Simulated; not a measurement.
**InP (F-43m): least direct gap against volume**

The cell of InP (F-43m) is scaled evenly and the response computed anew at each volume, on one mesh.

It takes space group F-43m (No. 216, cubic). Conventional cell: a = 5.861 Å, b = 5.861 Å, c = 5.861 Å, α = 90.00°, β = 90.00°, γ = 90.00°. In on site a is surrounded by 4 P at 2.54 Å. P on site c is surrounded by 4 In at 2.54 Å.

Method: PBE, independent particles, k-mesh 8×8×8 with interpolation inside its cells, Gaussian parameter 0.1 eV.

Launch of the response step: `dft run input.yaml --threads 4 --pin off --max-ram 8192MiB --backend cpu --events-out ev --progress --plain --runs-dir out`. The series took 84 s in all, on 4 threads of Intel(R) Xeon(R) Processor @ 2.50GHz (Skylake/Cascade Lake), with other jobs on the host.

```
V/V₀  V (Å³, primitive cell)  least direct gap (eV)
0.94                   47.31                  1.050
0.96                   48.32                  0.936
0.98                   49.33                  0.825
1.00                   50.33                  0.715
1.02                   51.34                  0.607
1.04                   52.35                      ?
1.06                   53.35                  0.396
```

For small changes the quantity should be close to linear in ln V.

Working, on the rows shown:

| x = ln(V/V₀) | y = least direct gap |
| --- | --- |
| -0.0618754 | 1.05 |
| -0.040822 | 0.936 |
| -0.0202027 | 0.825 |
| 0 | 0.715 |
| 0.0198026 | 0.607 |
| 0.0582689 | 0.396 |

Means: x̄ = -0.0074714, ȳ = 0.75483. Σ(x − x̄)(y − ȳ) = -0.05091, Σ(x − x̄)² = 0.009356. Slope = -0.05091 / 0.009356 = -5.442; intercept = ȳ − slope · x̄ = 0.71417. The line misses the rows shown by at most 0.0011 eV.

Q: Fill in the last column of the withheld row.

A: At x = 0.039221 the line gives y = 0.50074 eV. The run gave 0.500 eV, so the interpolation is off by 0.00074 eV, 0.1 % of the range in the table.

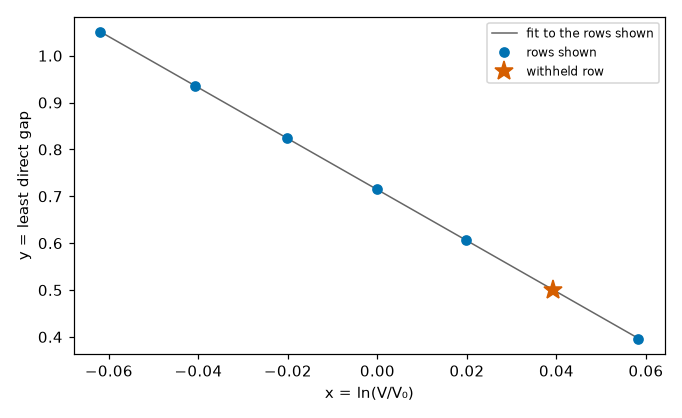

Between the rows on either side of x = 0 the slope is (0.607 − 0.825) / (0.019803 − (-0.020203)) = -5.449. That is a volume deformation potential of -5.4 eV: the least direct gap on this mesh widens by 54 meV for each per cent of compression. The cell comes from an older database entry, whose edges can be off by a per cent or so. PBE gaps are as a rule too small. Spin-orbit coupling is left out.

[Logs are printed without paths, hosts, clocks, repeated set-up lines and the standing remarks that a program may print on its own settings, such as how far it seeks lower states.]
